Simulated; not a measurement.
# AlO+ (triplet): from Hartree-Fock to the top rungs at distance Al1–O2 = 3.853 Å, 6-31G, part 2 of 2

Gaussian basis; 6-31G, core rule «outside noble gas», up to 6 orbitals frozen.

### 12 CASSCF and MRCISD+Q, 4 electrons in 4 orbitals

Input file in.yaml:

```yaml
crystal:
  periodic: [false, false, false]
  atoms:
    - {symbol: Al, position_ang: [0.000000, 0.000000, 0.000000]}
    - {symbol: O, position_ang: [0.000000, 0.000000, 3.853000]}
basis:
  gaussian: {orbitals: 6-31G}
total_charge: 1
magnetization: {spin_polarized: false, initial_magnetization: 2}
correlation: {method: fic_mrcisd_q, electrons: outside_noble_gas, active_space: {window: {electrons: 4, orbitals: 4}}}
```

Launch:

```
$ dft run in.yaml --threads 1 --pin off --events-out ev --progress --plain --max-ram 2393MiB
```

Output, shortened:

```text
Functional definition: HF
  name "HF"
  cite "Fock, Z. Phys. 61, 126 (1930) doi:10.1007/BF01340294"
  parent pbe
[...]
213 factors; integrals over basis functions are off by at most 3.6e-4 eV
[...]
mean field -8610.60068788 eV, -316.4337388048 hartree, gradient 6.6e-7 eV, S^2 2.000000; 8 other end points of the search recorded, 0 dependent functions left out
reference -8610.60068788 eV, -316.4337388048 hartree; 11, 9 occupied and 11, 13 virtual orbitals, 213 factors
state -8610.98414890 eV, -316.4478307372 hartree
contracted CI cycle   1: correlation 0.00000000 eV, 0.0000000000 hartree, residual 1.24e1 eV
contracted CI cycle   2: correlation -2.03904745 eV, -0.0749336117 hartree, residual 2.28e0 eV
contracted CI cycle   3: correlation -2.18381367 eV, -0.0802536720 hartree, residual 7.79e-1 eV
contracted CI cycle   4: correlation -2.19764235 eV, -0.0807618669 hartree, residual 2.45e-1 eV
[...]
contracted CI cycle  53: correlation -2.13911215 eV, -0.0786109214 hartree, residual 3.78e-3 eV
contracted CI cycle  54: correlation -2.13911254 eV, -0.0786109357 hartree, residual 2.71e-3 eV
contracted CI cycle  55: correlation -2.13911271 eV, -0.0786109423 hartree, residual 1.53e-3 eV
contracted CI cycle  56: correlation -2.13911278 eV, -0.0786109447 hartree, residual 1.14e-3 eV
contracted CI cycle  57: correlation -2.13911007 eV, -0.0786108450 hartree, residual 6.20e-2 eV
contracted CI cycle  58: correlation -2.13911270 eV, -0.0786109419 hartree, residual 1.04e-3 eV
contracted CI cycle  59: correlation -2.13911272 eV, -0.0786109427 hartree, residual 4.74e-4 eV
contracted CI cycle  60: correlation -2.13911273 eV, -0.0786109429 hartree, residual 2.74e-4 eV
state -8604.00173910 eV, -316.1912319102 hartree; corrected -8606.49225755 eV, -316.2827567749 hartree
state -8610.98414890 eV, -316.4478307372 hartree; corrected -8613.30352233 eV, -316.5330661389 hartree
Total energy: -8613.30352233 eV, -316.5330661389 hartree
```

Run time: 1.7 s. Hardware: 1 thread of Arm Neoverse V1, shared host.

From the report: 8 determinants; active occupations 1.95, 1.00, 1.00, 0.05.

### 13 CASSCF and NEVPT2, 4 electrons in 4 orbitals

Edit in.yaml of step 12 so:

```diff
@@ -9,2 +9,2 @@
 magnetization: {spin_polarized: false, initial_magnetization: 2}
-correlation: {method: fic_mrcisd_q, electrons: outside_noble_gas, active_space: {window: {electrons: 4, orbitals: 4}}}
+correlation: {method: sc_nevpt2, electrons: outside_noble_gas, active_space: {window: {electrons: 4, orbitals: 4}}}
```

The command is unchanged.

Output, shortened:

```text
Functional definition: HF
  name "HF"
  cite "Fock, Z. Phys. 61, 126 (1930) doi:10.1007/BF01340294"
  parent pbe
[...]
213 factors; integrals over basis functions are off by at most 3.6e-4 eV
[...]
mean field -8610.60068788 eV, -316.4337388048 hartree, gradient 6.6e-7 eV, S^2 2.000000; 8 other end points of the search recorded, 0 dependent functions left out
reference -8610.60068788 eV, -316.4337388048 hartree; 11, 9 occupied and 11, 13 virtual orbitals, 213 factors
state -8610.98414890 eV, -316.4478307372 hartree
state -8610.98414890 eV, -316.4478307372 hartree; corrected -8612.63112784 eV, -316.5083560969 hartree
state -8604.00173910 eV, -316.1912319102 hartree
state -8604.00173910 eV, -316.1912319102 hartree; corrected -8605.61730754 eV, -316.2506029551 hartree
state -8610.98414890 eV, -316.4478307372 hartree; corrected -8612.63112784 eV, -316.5083560969 hartree
Total energy: -8612.63112784 eV, -316.5083560969 hartree
```

It took 0.84 s on 1 thread of Arm Neoverse V1, shared host.

From the report: 8 determinants; active occupations 1.95, 1.00, 1.00, 0.05.

### 14 CASSCF and MRCISD+Q, 8 electrons in 8 orbitals

Input file in.yaml:

```yaml
crystal:
  periodic: [false, false, false]
  atoms:
    - {symbol: Al, position_ang: [0.000000, 0.000000, 0.000000]}
    - {symbol: O, position_ang: [0.000000, 0.000000, 3.853000]}
basis:
  gaussian: {orbitals: 6-31G}
total_charge: 1
magnetization: {spin_polarized: false, initial_magnetization: 2}
correlation: {method: fic_mrcisd_q, electrons: outside_noble_gas, active_space: {window: {electrons: 8, orbitals: 8}, shells: [{species: Al, l: s, shell: 3}, {species: Al, l: p, shell: 3}, {species: O, l: s, shell: 2}, {species: O, l: p, shell: 2}]}}
```

Same command.

Output, shortened:

```text
Functional definition: HF
  name "HF"
  cite "Fock, Z. Phys. 61, 126 (1930) doi:10.1007/BF01340294"
  parent pbe
[...]
366 factors; integrals over basis functions are off by at most 3.7e-8 eV
[...]
mean field -8610.60071852 eV, -316.4337399308 hartree, gradient 6.6e-7 eV, S^2 2.000000; 8 other end points of the search recorded, 0 dependent functions left out
reference -8610.60071852 eV, -316.4337399308 hartree; 11, 9 occupied and 11, 13 virtual orbitals, 366 factors
state -8611.61247698 eV, -316.4709213683 hartree
contracted CI cycle   1: correlation 0.00000000 eV, 0.0000000000 hartree, residual 1.20e1 eV
contracted CI cycle   2: correlation -1.61783440 eV, -0.0594543177 hartree, residual 1.26e0 eV
contracted CI cycle   3: correlation -1.64222334 eV, -0.0603505948 hartree, residual 2.91e-1 eV
contracted CI cycle   4: correlation -1.64372174 eV, -0.0604056597 hartree, residual 6.00e-2 eV
contracted CI cycle   5: correlation -1.64378679 eV, -0.0604080503 hartree, residual 1.10e-2 eV
contracted CI cycle   6: correlation -1.64378874 eV, -0.0604081221 hartree, residual 2.72e-3 eV
contracted CI cycle   7: correlation -1.64378889 eV, -0.0604081275 hartree, residual 4.97e-4 eV
state -8611.61247698 eV, -316.4709213683 hartree; corrected -8613.29094064 eV, -316.5326037701 hartree
Total energy: -8613.29094064 eV, -316.5326037701 hartree
Checks for a lower state left out: starts, orbital_swaps
```

Run time: 2.8 s. Hardware: 1 thread of Arm Neoverse V1, shared host.

From the report: 1,184 determinants; active occupations 2.00, 2.00, 1.88, 1.00, 1.00, 0.04, 0.04, 0.04.

### 15 CASSCF and MRCISD+Q(relaxed), 8 electrons in 8 orbitals

Input file in.yaml:

```yaml
crystal:
  periodic: [false, false, false]
  atoms:
    - {symbol: Al, position_ang: [0.000000, 0.000000, 0.000000]}
    - {symbol: O, position_ang: [0.000000, 0.000000, 3.853000]}
basis:
  gaussian: {orbitals: 6-31G}
total_charge: 1
magnetization: {spin_polarized: false, initial_magnetization: 2}
correlation: {method: fic_mrcisd_q_relaxed, electrons: outside_noble_gas, active_space: {window: {electrons: 8, orbitals: 8}, shells: [{species: Al, l: s, shell: 3}, {species: Al, l: p, shell: 3}, {species: O, l: s, shell: 2}, {species: O, l: p, shell: 2}]}}
```

Launched as before.

Output, shortened:

```text
Functional definition: HF
  name "HF"
  cite "Fock, Z. Phys. 61, 126 (1930) doi:10.1007/BF01340294"
  parent pbe
[...]
366 factors; integrals over basis functions are off by at most 3.7e-8 eV
[...]
mean field -8610.60071852 eV, -316.4337399308 hartree, gradient 6.6e-7 eV, S^2 2.000000; 8 other end points of the search recorded, 0 dependent functions left out
reference -8610.60071852 eV, -316.4337399308 hartree; 11, 9 occupied and 11, 13 virtual orbitals, 366 factors
state -8611.61247698 eV, -316.4709213683 hartree
contracted CI cycle   1: correlation 0.00000000 eV, 0.0000000000 hartree, residual 1.20e1 eV
contracted CI cycle   2: correlation -1.61783440 eV, -0.0594543177 hartree, residual 1.27e0 eV
contracted CI cycle   3: correlation -1.64367297 eV, -0.0604038676 hartree, residual 3.25e-1 eV
contracted CI cycle   4: correlation -1.64585134 eV, -0.0604839212 hartree, residual 1.05e-1 eV
contracted CI cycle   5: correlation -1.64616470 eV, -0.0604954367 hartree, residual 5.96e-2 eV
contracted CI cycle   6: correlation -1.64626314 eV, -0.0604990545 hartree, residual 2.81e-2 eV
contracted CI cycle   7: correlation -1.64627768 eV, -0.0604995888 hartree, residual 1.10e-2 eV
contracted CI cycle   8: correlation -1.64628001 eV, -0.0604996746 hartree, residual 2.52e-3 eV
contracted CI cycle   9: correlation -1.64628012 eV, -0.0604996784 hartree, residual 8.17e-4 eV
state -8611.61247698 eV, -316.4709213683 hartree; corrected -8613.29388961 eV, -316.5327121428 hartree
Total energy: -8613.29388961 eV, -316.5327121428 hartree
Checks for a lower state left out: starts, orbital_swaps
```

It took 3 s on 1 thread of Arm Neoverse V1, shared host.

From the report: 1,184 determinants; active occupations 2.00, 2.00, 1.88, 1.00, 1.00, 0.04, 0.04, 0.04.

### 16 CASSCF and NEVPT2, 8 electrons in 8 orbitals

Input file in.yaml:

```yaml
crystal:
  periodic: [false, false, false]
  atoms:
    - {symbol: Al, position_ang: [0.000000, 0.000000, 0.000000]}
    - {symbol: O, position_ang: [0.000000, 0.000000, 3.853000]}
basis:
  gaussian: {orbitals: 6-31G}
total_charge: 1
magnetization: {spin_polarized: false, initial_magnetization: 2}
correlation: {method: sc_nevpt2, electrons: outside_noble_gas, active_space: {window: {electrons: 8, orbitals: 8}, shells: [{species: Al, l: s, shell: 3}, {species: Al, l: p, shell: 3}, {species: O, l: s, shell: 2}, {species: O, l: p, shell: 2}]}}
```

Launched as before.

Output, shortened:

```text
Functional definition: HF
  name "HF"
  cite "Fock, Z. Phys. 61, 126 (1930) doi:10.1007/BF01340294"
  parent pbe
[...]
366 factors; integrals over basis functions are off by at most 3.7e-8 eV
[...]
mean field -8610.60071852 eV, -316.4337399308 hartree, gradient 6.6e-7 eV, S^2 2.000000; 8 other end points of the search recorded, 0 dependent functions left out
reference -8610.60071852 eV, -316.4337399308 hartree; 11, 9 occupied and 11, 13 virtual orbitals, 366 factors
state -8611.61247698 eV, -316.4709213683 hartree
state -8611.61247698 eV, -316.4709213683 hartree; corrected -8612.80158396 eV, -316.5146202440 hartree
Total energy: -8612.80158396 eV, -316.5146202440 hartree
Checks for a lower state left out: starts, orbital_swaps
```

Wall time 2.2 s (1 thread of Arm Neoverse V1, shared host).

From the report: 1,184 determinants; active occupations 2.00, 2.00, 1.88, 1.00, 1.00, 0.04, 0.04, 0.04.

### 17 Full CI

Input file in.yaml:

```yaml
crystal:
  periodic: [false, false, false]
  atoms:
    - {symbol: Al, position_ang: [0.000000, 0.000000, 0.000000]}
    - {symbol: O, position_ang: [0.000000, 0.000000, 3.853000]}
basis:
  gaussian: {orbitals: 6-31G}
total_charge: 1
magnetization: {spin_polarized: false, initial_magnetization: 2}
correlation: {method: fci, electrons: outside_noble_gas}
```

Same command.

Output, shortened:

```text
Functional definition: HF
  name "HF"
  cite "Fock, Z. Phys. 61, 126 (1930) doi:10.1007/BF01340294"
  parent pbe
[...]
366 factors; integrals over basis functions are off by at most 3.7e-8 eV
[...]
mean field -8610.60071852 eV, -316.4337399308 hartree, gradient 6.6e-7 eV, S^2 2.000000; 8 other end points of the search recorded, 0 dependent functions left out
[...]
determinant -8610.60071852 eV, -316.4337399308 hartree, with singles and doubles -8613.28206448 eV, -316.5322775773 hartree
determinant -8610.49266095 eV, -316.4297688885 hartree, with singles and doubles -8613.15504749 eV, -316.5276097891 hartree
determinant -8610.60071852 eV, -316.4337399308 hartree, with singles and doubles -8613.28275685 eV, -316.5323030215 hartree
determinant -8610.49266095 eV, -316.4297688885 hartree, with singles and doubles -8613.15511227 eV, -316.5276121696 hartree
6 core orbitals not correlated: weight in the atoms' cores, before any rotation towards them, 1.000 or more for the frozen orbitals, at most 0.000 for the correlated occupied ones
reference -8610.60071852 eV, -316.4337399308 hartree; 5, 3 occupied and 11, 13 virtual orbitals, 366 factors
state -8613.29649004 eV, -316.5328077069 hartree
Total energy: -8613.29649004 eV, -316.5328077069 hartree
```

It took 5.5 s on 1 thread of Arm Neoverse V1, shared host.

From the report: 827,648 determinants, symmetry A2.

### 18 How many determinants matter

Natural occupations of the FCI state about the gap (report; correlated orbitals 1 to 10): 1.989, 1.981, 1.879, 0.995, 0.995, 0.040, 0.040, 0.040, 0.017, 0.010. The count of effectively unpaired electrons, Σ n²(2 − n)², is 2.07; a single determinant of this spin has 2.

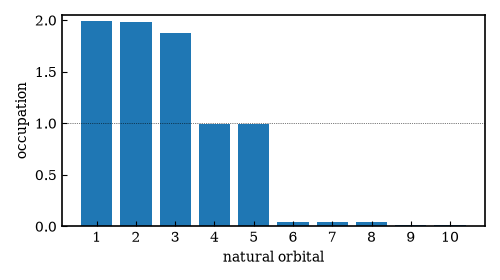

Natural occupations of the FCI state.

### 19 The ladder

The yardstick is full CI for this spin, exact in this basis with these frozen cores. Rows without a time come out of other runs: HF, MP2 and CCSD of CCSD(T), CCSDT of CCSDT(Q), CASSCF and MRCISD of the multireference runs. The times of RCCSD(T), UCCSD(T) include forces.

```tsv
method	energy from the lowest RHF (meV)	from FCI (meV)	time
RHF	0.0	+2695.8	
UHF	-62.3	+2633.5	
RMP2	-1997.0	+698.8	
UMP2	-2019.8	+676.0	
CISD	-2550.9	+144.9	0.75 s
RCCSD	-2682.1	+13.7	
UCCSD	-2683.2	+12.6	
RCCSD(T)	-2692.9	+2.9	1.2 s
UCCSD(T)	-2693.9	+1.9	1.4 s
BCCD(T)	-2692.7	+3.1	1 s
RCCSDT	-2695.3	+0.5	
UCCSDT	-2696.3	-0.5	
CISDTQ	-2692.8	+3.0	2.4 s
RCCSDT(Q)	-2695.8	0.0	3.1 s
UCCSDT(Q)	-2696.8	-1.0	3 s
RCCSDTQ	-2695.9	-0.1	23 s
UCCSDTQ	-2696.9	-1.1	24 s
CASSCF pair	-383.5	+2312.3	
NEVPT2 pair	-2030.4	+665.4	0.84 s
MRCISD pair	-2582.3	+113.5	
MRCISD+Q pair	-2702.8	-7.0	1.7 s
CASSCF valence	-1011.8	+1684.0	
NEVPT2 valence	-2200.9	+494.9	2.2 s
MRCISD valence	-2655.6	+40.2	
MRCISD+Q valence	-2690.3	+5.5	2.8 s
MRCISD+Q(relaxed) valence	-2693.2	+2.6	3 s
FCI	-2695.8	0	5.5 s
```

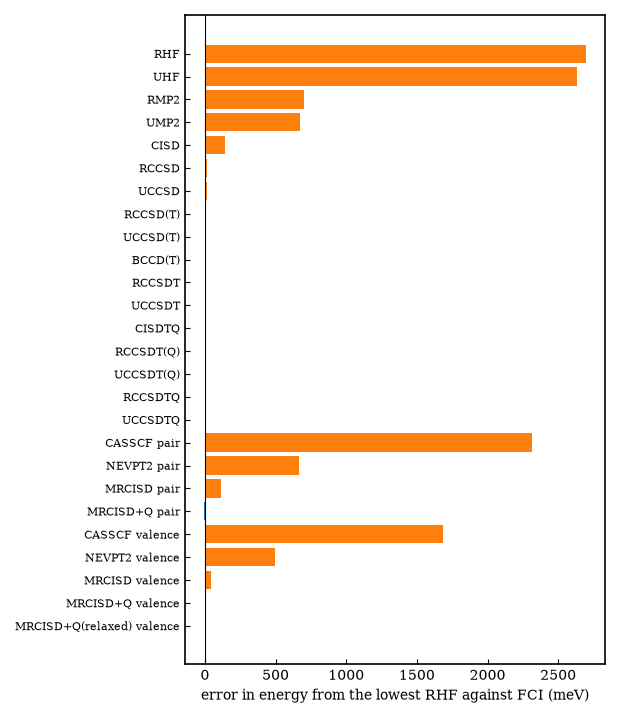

Error of each method against FCI.

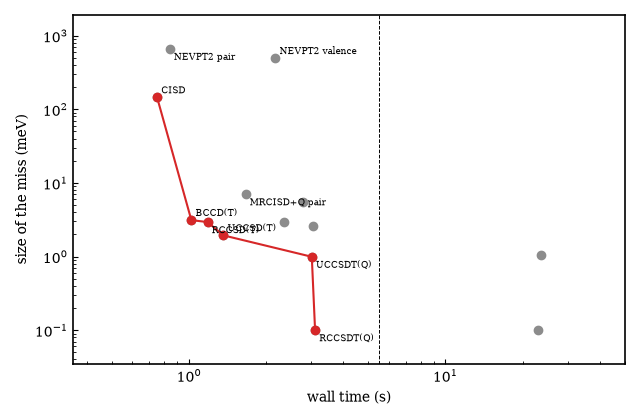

Miss against cost. Red marks the levels that no quicker level drawn beats (of those quicker than the yardstick), and the dashed line is the time of FCI. Only those levels and the largest misses are named. Misses under 0.1 meV are drawn at that value. Times are from a shared host.

### 20 What came out

This closing draws on all 2 parts.

| quantity | value |
| --- | --- |
| FCI below the RHF energy | -2.6958 eV |
| RMP2 from FCI | +698.8 meV |
| UMP2 from FCI | +676.0 meV |
| RCCSD from FCI | +13.7 meV |
| RCCSD(T) from FCI | +2.9 meV |
| UCCSD(T) from FCI | +1.9 meV |
| RCCSDT(Q) from FCI | 0.0 meV |
| UCCSDT(Q) from FCI | -1.0 meV |
| NEVPT2 pair from FCI | +665.4 meV |
| MRCISD+Q pair from FCI | -7.0 meV |
| NEVPT2 valence from FCI | +494.9 meV |
| levels within 1 kcal/mol (43 meV) | RCCSD, UCCSD, RCCSD(T), UCCSD(T), BCCD(T), RCCSDT, UCCSDT, CISDTQ, RCCSDT(Q), UCCSDT(Q), RCCSDTQ, UCCSDTQ, MRCISD+Q pair, MRCISD valence, MRCISD+Q valence, MRCISD+Q(relaxed) valence |
| T1 diagnostic | 0.013 |
| effectively unpaired electrons | 2.07 |

What this shows: RCCSD(T) misses by +2.9 meV, 0.1 % of the correlation energy. MRCISD+Q pair falls below full CI: the +Q correction isn't variational, and the cores differ from full CI's. One determinant dominates. Of the multireference levels listed MRCISD+Q(relaxed) valence comes nearest in total energy (+2.6 meV), which doesn't show that its space is the better one. These misses are within one basis, not against nature; the frozen cores of restricted and unrestricted runs differ, which can shift their rows.

For cost: RCCSDT(Q) gets within 0.0 meV in 3.1 s, where FCI took 5.5 s; the quickest level in the cost chart, CISD, takes 0.75 s and misses by 144.9 meV.
